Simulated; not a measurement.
# Zn_Al-H (0) in a 96-atom cell of AlN (P6_3mc)

One charge state (0) of a complex in AlN (P6_3mc), run in a cell of 96 host atoms with 1 Zn put on a site of the host and 1 H added.

Calculated with an electronic-structure code; plane-wave PAW DFT, r2SCAN; relaxation and single points of a defect supercell.

### 1. Set-up

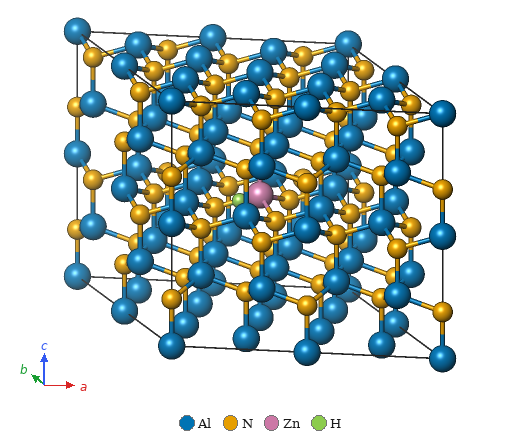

The starting structure, seen slightly off an axis (aluminium blue, nitrogen orange, zinc pink, hydrogen green). Some periodic images of atoms are drawn too.

The cell holds 97 atoms: 47 Al, 48 N, 1 Zn and 1 H. Cell: a = 10.762 Å, b = 10.762 Å, c = 9.957 Å, α = 90.0°, β = 90.0°, γ = 120.0°. It derives from AlN (space group P6_3mc). Nearest the centre at fractional (0.667, 0.667, 0.499): Zn77 at 0.00 Å, H97 at 0.86 Å, N82 at 1.89 Å, N84 at 1.89 Å, N83 at 1.89 Å, N92 at 1.90 Å, Al73 at 3.07 Å, Al85 at 3.07 Å.

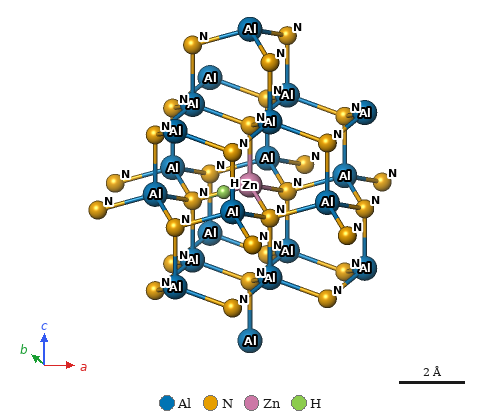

The atoms within 5 Å of the centre.

The host's dielectric constants go in as inputs: (4.50, 4.50, 4.73) for the electrons alone, (8.21, 8.21, 9.77) with the ions, from a response run on this crystal (DFPT, PBEsol) at that run's own cell.

The cell's shortest repeat is 10.0 Å.

### 2. Geometry, r2SCAN

Each atom starts 0.05 Å or so off its site in a random direction: a symmetric start keeps its symmetry, and would miss off-centre moves and Jahn–Teller distortions. Forces are taken at the zone centre alone.

q0.relax_smeared/input.yaml reads:

```yaml
crystal:
  lattice:
    - [4.66011046, 2.69051603, 0.0]
    - [-4.66011046, 2.69051603, 0.0]
    - [0.0, 0.0, 4.97845463]
  atoms:
    - { symbol: Al, position: [0.0, 0.33333333, 0.49718242] }
    - { symbol: Al, position: [0.33333333, 0.0, 0.49718242] }
    - { symbol: Al, position: [0.66666667, 0.66666667, 0.49718242] }
    - { symbol: Al, position: [0.0, 0.66666667, 0.99718242] }
    - { symbol: Al, position: [0.33333333, 0.33333333, 0.99718242] }
    - { symbol: Al, position: [0.66666667, 0.0, 0.99718242] }
    - { symbol: "N", position: [0.0, 0.66666667, 0.37881758] }
    - { symbol: "N", position: [0.33333333, 0.33333333, 0.37881758] }
    - { symbol: "N", position: [0.66666667, 0.0, 0.37881758] }
    - { symbol: "N", position: [0.0, 0.33333333, 0.87881758] }
    - { symbol: "N", position: [0.33333333, 0.0, 0.87881758] }
    - { symbol: "N", position: [0.66666667, 0.66666667, 0.87881758] }
  supercell: [2, 2, 2]
  defects:
    - { substitution: { at: 76, symbol: Zn } }
    - { interstitial: { symbol: H, position: [0.590757, 0.666667, 0.471628] } }
basis:
  ecutwfc: 500
  xc_grid: 2
hamiltonian:
  xc: r2scan
kpoints:
  mp_grid: { grid: [1, 1, 1] }
scf:
  occupations: { method: fermi_dirac, width: 0.01 }
  max_iter: 80
output:
  forces: true
  charged_corrections:
    epsilon: [4.5, 4.5, 4.73]
    static_epsilon: [8.21, 8.21, 9.77]
    defect_position: [0.666667, 0.666667, 0.498591]
relax:
  f_tol: 0.01
  max_steps: 80
  random_displacement: { amplitude: 0.05, seed: 3123 }
checkpoint:
  write: "../q0.relax_smeared.run"
  compress: false
  write_wavefunctions: true
  write_every: 100000
```

The run is started by

```sh
$ dft run input.yaml --threads 4 --pin off --max-ram 8478MiB --backend cpu --events-out ev --progress --plain --runs-dir out
```

Numbers of over 12 decimals in the logs are rounded to 6 here.

The log of the run:

```text
[... repeated set-up lines and file paths are left out, and long positions are rounded to six places ...]
Engine: dft, x86_64-unknown-linux-gnu
Pseudopotentials: kind: paw
Pseudopotential: Al, paw, valence charge 3, recommended cutoff 500 eV (meta_gga), Al.paw
Pseudopotential: N, paw, valence charge 5, recommended cutoff 500 eV (meta_gga), N.paw
Pseudopotential: Zn, paw, valence charge 12, recommended cutoff 500 eV (meta_gga), Zn.paw
Pseudopotential: H, paw, valence charge 1, recommended cutoff 500 eV (meta_gga), H.paw
Functional definition: r2SCAN
  parameter k0 = 0.174
  parameter k1 = 0.065
  parameter a1 = 4.9479
  exchange = r2scan_x(k0 = k0, k1 = k1, a1 = a1)
  correlation = r2scan_c
Crystal: 97 atoms, lattice volume = 998.726 Å³
Basis set: ecut = 500 eV, 25387 PW (Γ), exchange–correlation on 160×160×150 points (8 copies of the dense FFT grid, shifted against one another)
Bands: 294, of which v1, the nominal top of the filled ones, is band 197 counted from 1 (196 counted from 0)
Symmetry: 1 space group operations
k-points: 1
Non-local potential: Al, projectors of the file, l = 0: 2, l = 1: 2, l = 2: 1
Non-local potential: N, projectors of the file, l = 0: 2, l = 1: 2, l = 2: 1
Non-local potential: Zn, projectors of the file, l = 0: 2, l = 1: 2, l = 2: 3, l = 3: 1
Non-local potential: H, projectors of the file, l = 0: 2, l = 1: 1
PAW form: soft (Blöchl's): semilocal exchange-correlation on the pseudo side does not see the compensation charge
PAW frozen core: Al, regenerated for the run's functional (the file was generated under x = pbe(κ = 0.804, μ = 0.219515), c = pbe(β = 0.066725))
PAW frozen core: N, regenerated for the run's functional (the file was generated under x = pbe(κ = 0.804, μ = 0.219515), c = pbe(β = 0.066725))
PAW frozen core: Zn, regenerated for the run's functional (the file was generated under x = pbe(κ = 0.804, μ = 0.219515), c = pbe(β = 0.066725))
PAW one-centre angular grid: Al, 302 points (default); XC on 160 Gauss nodes
PAW one-centre angular grid: N, 302 points (default); XC on 160 Gauss nodes
PAW one-centre angular grid: Zn, 590 points (default); XC on 261 of its mesh's 2673 points in the sphere
PAW one-centre angular grid: H, 302 points (default); XC on 160 Gauss nodes
Initial density: superposition of atomic densities (neutral atoms: chi_scale 0, normalization atom), corrected by the library's trained network
Initial wavefunctions: pseudopotential atomic-orbital guess
Functional: x = r2scan, c = r2scan; τ floored in thin density (d = 2e-4 eV/Å³)
SCF iter   1: F=—  HF=-47346.987363 eV  |F-HF|=—  |Δ(HF+E_count)|=         —  Δρ=1.10e-2  dr2=9.58e-1  dr2_τ=7.76e0  ethr=1.77e-3  ⟨swp⟩=6.0  Hψ=1352  notcnv=0  defer=48
preconditioner: auto → Resta (q_TF=auto, 2.337 Å⁻¹)  ε∞=3.7  [insulator: Δε(μ)=4.458 eV  Ē_g=14.317 eV  σ=0.010 eV  W_gap=1.00  n_scr=216 (ndim 8)  ℏωp=23.3 eV  f_vac=0.000  D(μ)=0.00/eV (n_scr^D=0)  ε∞_Penn≈3.7]
SCF iter   2: F=—  HF=-47350.319938 eV  |F-HF|=—  |Δ(HF+E_count)|=    3.33e0  Δρ=5.62e-3  dr2=2.56e-1  dr2_τ=8.68e-3  ethr=2.43e-4  ⟨swp⟩=3.0  Hψ=554  notcnv=0  defer=88
SCF iter   3: F=—  HF=-47350.298108 eV  |F-HF|=—  |Δ(HF+E_count)|=   2.18e-2  Δρ=3.52e-3  dr2=6.32e-2  dr2_τ=3.99e-3  ethr=6.50e-5  ⟨swp⟩=3.0  Hψ=546  notcnv=0  defer=88
SCF iter   4: F=—  HF=-47350.271895 eV  |F-HF|=—  |Δ(HF+E_count)|=   2.62e-2  Δρ=7.37e-4  dr2=3.23e-3  dr2_τ=4.84e-4  ethr=1.60e-5  ⟨swp⟩=3.0  Hψ=693  notcnv=0  defer=88
SCF iter   5: F=—  HF=-47350.271673 eV  |F-HF|=—  |Δ(HF+E_count)|=   2.22e-4  Δρ=2.66e-4  dr2=7.59e-4  dr2_τ=8.96e-5  ethr=8.19e-7  ⟨swp⟩=3.0  Hψ=463  notcnv=0  defer=88
SCF iter   6: F=—  HF=-47350.271898 eV  |F-HF|=—  |Δ(HF+E_count)|=   2.25e-4  Δρ=9.82e-5  dr2=8.13e-5  dr2_τ=4.96e-6  ethr=1.93e-7  ⟨swp⟩=2.0  Hψ=403  notcnv=0  defer=88
SCF iter   7: F=—  HF=-47350.271925 eV  |F-HF|=—  |Δ(HF+E_count)|=   2.65e-5  Δρ=2.49e-5  dr2=6.03e-6  dr2_τ=6.31e-7  ethr=2.06e-8  ⟨swp⟩=3.0  Hψ=404  notcnv=0  defer=88
SCF iter   8: F=-47350.271924 eV  HF=-47350.271924 eV  |F-HF|=5.34e-8  |Δ(HF+E_count)|=   3.62e-7  Δρ=6.81e-6  dr2=3.49e-7  dr2_τ=4.57e-8  ethr=6.35e-10  ⟨swp⟩=4.0  Hψ=791  notcnv=0
SCF 1 converged in 8 iterations: F = -47350.271924 eV  dr2 = 3.49e-7
  greatest PAW one-centre occupation: 0.988 electrons in one spin orbital (limit 2), on the Zn atom at site 76 (counted from 0), in its partial waves of l = 2
relax step   1: F+E_penalty+E_count = -47350.27192439 eV  Δ(F+E_penalty+E_count) = +0.000e0 eV  max|allowed force component| = 4.297e1 eV/Å  Δτ_max = 0.0000 Å  (8 SCF iters, dr2 threshold 2.50e-6 eV, accepted)
[... the SCF cycles and remarks between the steps are left out from here to the last step ...]
relax step   2: F+E_penalty+E_count = -47359.53817617 eV  Δ(F+E_penalty+E_count) = -9.266e0 eV  max|allowed force component| = 1.638e1 eV/Å  Δτ_max = 0.1665 Å  (6 SCF iters, dr2 threshold 1.00e-4 eV, accepted)
relax step   3: F+E_penalty+E_count = -47363.10739065 eV  Δ(F+E_penalty+E_count) = -3.569e0 eV  max|allowed force component| = 5.998e0 eV/Å  Δτ_max = 0.1897 Å  (6 SCF iters, dr2 threshold 1.00e-4 eV, accepted)
relax step   4: F+E_penalty+E_count = -47364.21899983 eV  Δ(F+E_penalty+E_count) = -1.112e0 eV  max|allowed force component| = 1.002e0 eV/Å  Δτ_max = 0.1786 Å  (6 SCF iters, dr2 threshold 1.00e-4 eV, accepted)
relax step   5: F+E_penalty+E_count = -47364.28922699 eV  Δ(F+E_penalty+E_count) = -7.023e-2 eV  max|allowed force component| = 5.936e-1 eV/Å  Δτ_max = 0.2000 Å  (6 SCF iters, dr2 threshold 6.27e-5 eV, accepted)
relax step   6: F+E_penalty+E_count = -47364.31539358 eV  Δ(F+E_penalty+E_count) = -2.617e-2 eV  max|allowed force component| = 5.490e-2 eV/Å  Δτ_max = 0.0643 Å  (5 SCF iters, dr2 threshold 2.20e-5 eV, accepted)
relax step   7: F+E_penalty+E_count = -47364.31714075 eV  Δ(F+E_penalty+E_count) = -1.747e-3 eV  max|allowed force component| = 1.416e-1 eV/Å  Δτ_max = 0.0429 Å  (6 SCF iters, dr2 threshold 1.88e-7 eV, accepted)
relax step   8: F+E_penalty+E_count = -47364.32284284 eV  Δ(F+E_penalty+E_count) = -5.702e-3 eV  max|allowed force component| = 3.180e-1 eV/Å  Δτ_max = 0.1950 Å  (7 SCF iters, dr2 threshold 1.25e-6 eV, accepted)
relax step   9: F+E_penalty+E_count = -47364.32653509 eV  Δ(F+E_penalty+E_count) = -3.692e-3 eV  max|allowed force component| = 1.434e-2 eV/Å  Δτ_max = 0.0464 Å  (4 SCF iters, dr2 threshold 1.00e-4 eV, accepted)
relax step  10: F+E_penalty+E_count = -47364.32654975 eV  Δ(F+E_penalty+E_count) = -1.465e-5 eV  max|allowed force component| = 1.444e-2 eV/Å  Δτ_max = 0.0000 Å  (5 SCF iters, accepted)
relax step  11: F+E_penalty+E_count = -47364.32692238 eV  Δ(F+E_penalty+E_count) = -3.726e-4 eV  max|allowed force component| = 1.761e-2 eV/Å  Δτ_max = 0.0283 Å  (6 SCF iters, accepted)
relax step  12: F+E_penalty+E_count = -47364.32766347 eV  Δ(F+E_penalty+E_count) = -7.411e-4 eV  max|allowed force component| = 1.260e-2 eV/Å  Δτ_max = 0.0749 Å  (7 SCF iters, dr2 threshold 3.10e-7 eV, accepted)
relax step  13: F+E_penalty+E_count = -47364.32783986 eV  Δ(F+E_penalty+E_count) = -1.764e-4 eV  max|allowed force component| = 1.559e-2 eV/Å  Δτ_max = 0.0242 Å  (6 SCF iters, accepted)
relax step  14: F+E_penalty+E_count = -47364.32791990 eV  Δ(F+E_penalty+E_count) = -8.004e-5 eV  max|allowed force component| = 1.665e-2 eV/Å  Δτ_max = 0.0133 Å  (5 SCF iters, dr2 threshold 1.24e-7 eV, accepted)
relax step  15: F+E_penalty+E_count = -47364.32867275 eV  Δ(F+E_penalty+E_count) = -7.528e-4 eV  max|allowed force component| = 1.751e-2 eV/Å  Δτ_max = 0.0603 Å  (6 SCF iters, dr2 threshold 2.77e-7 eV, accepted)
relax step  16: F+E_penalty+E_count = -47364.32659767 eV  Δ(F+E_penalty+E_count) = +2.075e-3 eV  max|allowed force component| = 1.216e-1 eV/Å  Δτ_max = 0.0532 Å  (6 SCF iters, dr2 threshold 3.07e-7 eV, rejected (line search))
relax step  17: F+E_penalty+E_count = -47364.32894936 eV  Δ(F+E_penalty+E_count) = -2.766e-4 eV  max|allowed force component| = 8.377e-3 eV/Å  Δτ_max = 0.0266 Å  (7 SCF iters, accepted)
relax step  18: F+E_penalty+E_count = -47364.32902545 eV  Δ(F+E_penalty+E_count) = -7.608e-5 eV  max|allowed force component| = 4.423e-2 eV/Å  Δτ_max = 0.0413 Å  (7 SCF iters, accepted)
relax step  19: F+E_penalty+E_count = -47364.32904071 eV  Δ(F+E_penalty+E_count) = -1.526e-5 eV  max|allowed force component| = 1.332e-2 eV/Å  Δτ_max = 0.0152 Å  (5 SCF iters, dr2 threshold 4.48e-7 eV, accepted)
SCF iter   1: F=—  HF=-47364.328785 eV  |F-HF|=—  |Δ(HF+E_count)|=         —  Δρ=1.32e-4  dr2=6.68e-5  dr2_τ=9.25e-5  ethr=1.74e-7  ⟨swp⟩=6.0  Hψ=829  notcnv=0  defer=10
SCF iter   2: F=—  HF=-47364.329063 eV  |F-HF|=—  |Δ(HF+E_count)|=   2.78e-4  Δρ=7.06e-5  dr2=1.72e-5  dr2_τ=1.32e-6  ethr=1.70e-8  ⟨swp⟩=2.0  Hψ=536  notcnv=0  defer=11
SCF iter   3: F=—  HF=-47364.329067 eV  |F-HF|=—  |Δ(HF+E_count)|=   4.75e-6  Δρ=1.10e-5  dr2=7.40e-7  dr2_τ=1.25e-7  ethr=4.36e-9  ⟨swp⟩=2.0  Hψ=403  notcnv=0  defer=11
SCF iter   4: F=—  HF=-47364.329067 eV  |F-HF|=—  |Δ(HF+E_count)|=   5.68e-8  Δρ=4.47e-6  dr2=1.29e-7  dr2_τ=1.47e-8  ethr=2.54e-11  ⟨swp⟩=5.0  Hψ=1037  notcnv=0
SCF iter   5: F=-47364.329067 eV  HF=-47364.329067 eV  |F-HF|=1.15e-8  |Δ(HF+E_count)|=   3.12e-8  Δρ=1.75e-6  dr2=1.87e-8  dr2_τ=6.94e-10  ethr=2.54e-11  ⟨swp⟩=4.0  Hψ=841  notcnv=0
SCF 20 converged in 5 iterations: F = -47364.329067 eV  dr2 = 1.87e-8
relax step  20: F+E_penalty+E_count = -47364.32906743 eV  Δ(F+E_penalty+E_count) = -2.672e-5 eV  max|allowed force component| = 1.136e-3 eV/Å  Δτ_max = 0.0069 Å  (5 SCF iters, accepted)
NSCF: frozen V_eff on 1 k-points
the band table was solved once a step of the walk had ended and its energy, with any forces and stress, was formed, with the checks that follow a solve (1279 applications of the Hamiltonian). They found nothing against the state; [...]
iter 1 solved again at ethr=4.76e-12 eV; its pass at ethr=3.10e-3 eV (dr2=1.87e-8 eV) is discarded
SCF iter   1: F=—  HF=-47364.329067 eV  |F-HF|=—  |Δ(HF+E_count)|=         —  Δρ=1.75e-6  dr2=1.87e-8  dr2_τ=6.94e-10  ethr=4.76e-12  ⟨swp⟩=1.0  Hψ=819  notcnv=0
SCF iter   2: F=-47364.329067 eV  HF=-47364.329067 eV  |F-HF|=1.07e-9  |Δ(HF+E_count)|=  1.96e-10  Δρ=9.25e-7  dr2=5.63e-9  dr2_τ=2.22e-10  ethr=4.76e-12  ⟨swp⟩=4.0  Hψ=704  notcnv=0
SCF 21 converged in 2 iterations: F = -47364.329067 eV  dr2 = 5.63e-9
NSCF: frozen V_eff on 1 k-points
the band table was solved once a step of the walk had ended and its energy, with any forces and stress, was formed, with the checks that follow a solve (1022 applications of the Hamiltonian). They found nothing against the state; [...]
SCF converged after 2 iterations
Free energy (F): -47364.329067 eV
Harris-Foulkes:  -47364.329067 eV  (|F-HF|=1.07e-9)
Internal energy: -47364.329067 eV  (E = F + TS)
E sigma→0 (E₀):  -47364.329067 eV
Fermi energy:    9.461240 eV
--- Per-component energies (eV) ---
  E_band       = 585.568212
  E_kinetic    = 7844.715319
  E_local      = -13090.732939  (includes V_loc(G=0)·N_el)
  E_nonlocal   = 3216.644598
  E_hartree    = 4801.602615
  E_xc         = -4846.509645
  E_vxc        = -5762.353728  (∫ρ·V_xc dr)
  E_paw        = -30295.836506  (= ΣΔE_a)
  E_vpaw       = -1535.662975  (= ΣTr[D̂ρ^β])
  E_aug_tail   = 0.000371  (compensation charges beyond the density's cutoff)
  E_vtau       = 309.754315  (kinetic-family band-sum trace: ∫τ·v_τ [+ j·A + Jᵃ·Aᵃ] dr)
  E_ewald      = -14989.786084
  E_core_change = -4.426797  (= ΣΔE_core)
  E_smearing   = -0.000000  (= −TS)
  E_closure    = 0.000000  (closes the sum)
  Σ components = -47364.329067   (vs F -47364.329067, Δ=0.00e0)
--- Forces (eV/Å), atoms counted from 1 ---
  atom   1  Al     0.00003245    -0.00001875     0.00026000
  atom   2  Al    -0.00001297    -0.00013320     0.00027648
  [... 70 atoms left out ...]
  atom  73  Al    -0.00004465     0.00002549     0.00020552
  [... 1 atom left out ...]
  atom  75  Al     0.00019493    -0.00022556     0.00023850
  [... 1 atom left out ...]
  atom  77  Zn     0.00086506     0.00112234     0.00102529
  [... 4 atoms left out ...]
  atom  82  N     -0.00026631    -0.00092501    -0.00000837
  atom  83  N     -0.00001725    -0.00025485     0.00033961
  atom  84  N     -0.00014033     0.00004434     0.00048437
  atom  85  Al     0.00013546     0.00000426     0.00040140
  [... 1 atom left out ...]
  atom  87  Al     0.00008366    -0.00018787     0.00053601
  [... 4 atoms left out ...]
  atom  92  N      0.00006125     0.00021577     0.00020606
  [... 4 atoms left out ...]
  atom  97  H     -0.00014398    -0.00070626     0.00017748
  max |Σ_I F_I| component: 3.64e-2 eV/Å
--- Band table (eV) ---
  k-point 0: bands = ["-9.3091", "-8.8544", "-8.1292", "-8.1154", [... 286 left out ...] "18.3562", "18.5993", "18.6712", "18.7171"]
--- Relaxed structure (20 steps of the walk, 19 accepted, 0 SCFs on fresh bases) ---
  F+E_penalty+E_count = -47364.32906743 eV   max|allowed force component| = 1.136e-3 eV/Å
  atoms:
    - { symbol: Al, position: [-0.000206, 0.166924, 0.249007] }
    - { symbol: Al, position: [0.167139, 0.000614, 0.248310] }
    [... 70 atoms left out ...]
    - { symbol: Al, position: [0.495284, 0.666801, 0.236939] }
    [... 1 atom left out ...]
    - { symbol: Al, position: [0.833854, 0.834255, 0.248341] }
    [... 1 atom left out ...]
    - { symbol: Zn, position: [0.716350, 0.670866, 0.521712] }
    [... 4 atoms left out ...]
    - { symbol: N, position: [0.476552, 0.663914, 0.427948] }
    - { symbol: N, position: [0.667952, 0.490431, 0.436242] }
    - { symbol: N, position: [0.848568, 0.847005, 0.435251] }
    - { symbol: Al, position: [0.500174, 0.666592, 0.750790] }
    [... 1 atom left out ...]
    - { symbol: Al, position: [0.835654, 0.836163, 0.754370] }
    [... 4 atoms left out ...]
    - { symbol: N, position: [0.668378, 0.667115, 0.708515] }
    [... 4 atoms left out ...]
    - { symbol: H, position: [0.554852, 0.639337, 0.443101] }
```

The job ended after 3.5 min (4 threads of Intel Xeon Platinum 8259CL at 2.50GHz (Skylake/Cascade Lake), shared host; peak memory 1.8 GiB).

Relaxation path:

| step | energy less that of the first step (eV) | largest force component (eV/Å) |
| --- | --- | --- |
| 1 | 0.0000 | 42.9675 |
| 2 | -9.2663 | 16.3785 |
| 3 | -12.8355 | 5.9979 |
| 4 | -13.9471 | 1.0019 |
| 5 | -14.0173 | 0.5936 |
| 6 | -14.0435 | 0.0549 |
| 7 | -14.0452 | 0.1416 |
| 8 | -14.0509 | 0.3180 |
| 9 | -14.0546 | 0.0143 |
| 10 | -14.0546 | 0.0144 |
| 11 | -14.0550 | 0.0176 |
| 12 | -14.0557 | 0.0126 |
| 13 | -14.0559 | 0.0156 |
| 14 | -14.0560 | 0.0166 |
| 15 | -14.0567 | 0.0175 |
| 16 | -14.0547 | 0.1216 |
| 17 | -14.0570 | 0.0084 |
| 18 | -14.0571 | 0.0442 |
| 19 | -14.0571 | 0.0133 |
| 20 | -14.0571 | 0.0011 |

Relaxation step 16 was tried and not accepted.

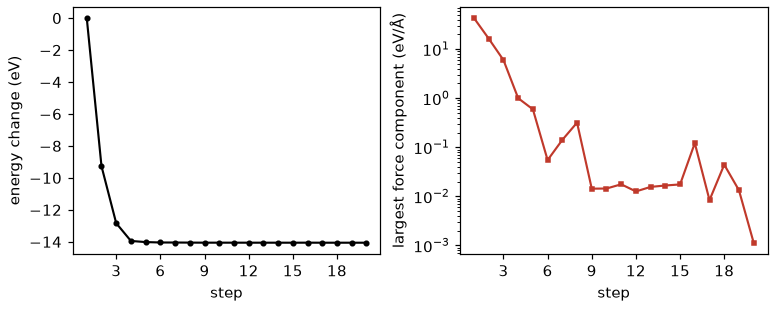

Energy and largest force along the relaxation.

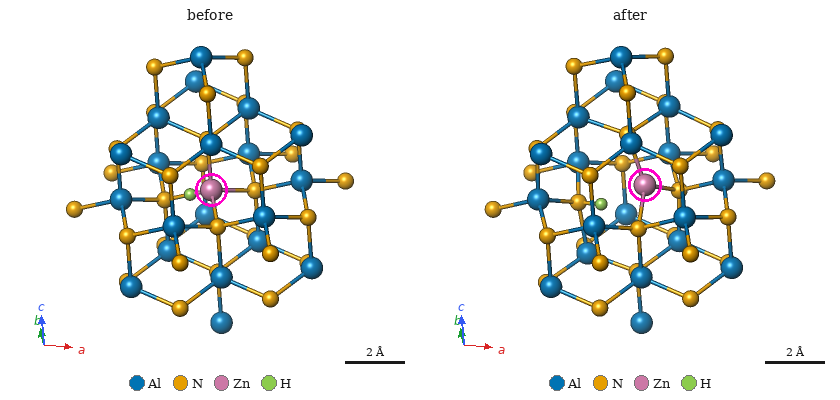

Before and after: the atoms that start within 5 Å of the centre. Zn77, which moves most, is ringed if it is among them.

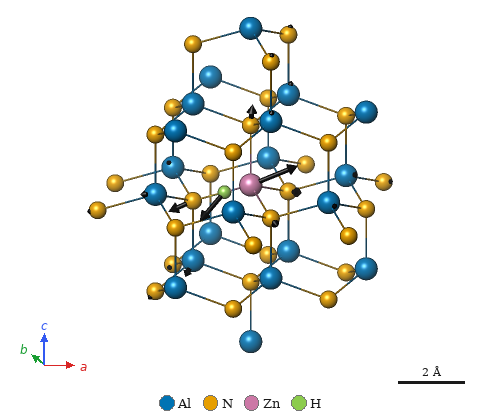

Displacements in the relaxation from the typed sites near the centre, exaggerated; the longest in the cell stands for 0.56 Å.

The atoms that moved most (Å, from the sites as typed, ahead of the random displacement):

| atom | dx | dy | dz | length |
| --- | --- | --- | --- | --- |
| Zn77 | 0.423 | 0.290 | 0.230 | 0.562 |
| H97 | -0.081 | -0.340 | -0.285 | 0.451 |
| N82 | -0.194 | -0.141 | -0.115 | 0.266 |
| N92 | 0.011 | 0.011 | 0.190 | 0.190 |
| N84 | 0.014 | 0.155 | -0.042 | 0.162 |
| Al73 | -0.046 | -0.025 | -0.117 | 0.128 |
| N83 | 0.100 | -0.045 | -0.032 | 0.114 |
| Al30 | -0.039 | -0.086 | 0.011 | 0.095 |

The largest force component ends at 0.0011 eV/Å, within the tolerance of 0.01 eV/Å. The energy fell by 14.06 eV, counted from the randomly displaced start.

Neighbours of the ideal centre at the end:

| atom | distance (Å) |
| --- | --- |
| Zn77 | 0.563 |
| H97 | 1.219 |
| N83 | 2.002 |
| N84 | 2.049 |
| N92 | 2.090 |
| N82 | 2.150 |
| Al74 | 3.067 |
| N80 | 3.069 |
| Al75 | 3.075 |
| Al85 | 3.085 |
| Al52 | 3.105 |
| Al54 | 3.119 |
| Al86 | 3.123 |

Neighbours of the added atoms: H97: N82 1.01, Zn77 1.78, Al73 2.21 Å.

(Continued in part 2 of 2.)

[Logs are printed without paths, hosts, clocks, repeated set-up lines and the standing remarks that a program may print on its own settings, such as how far it seeks lower states.]

[Hosts, paths, dates, database ids (printed as entryN), source tags and the programs' standing remarks are cut or masked in the printed files.]

[A defect's name tells the site on which it was built; relaxed atoms can leave that site.]

[For some hosts the program warned that the k-mesh of the response run may be too coarse for force constants and the static dielectric constant; such warnings are not shown here.]
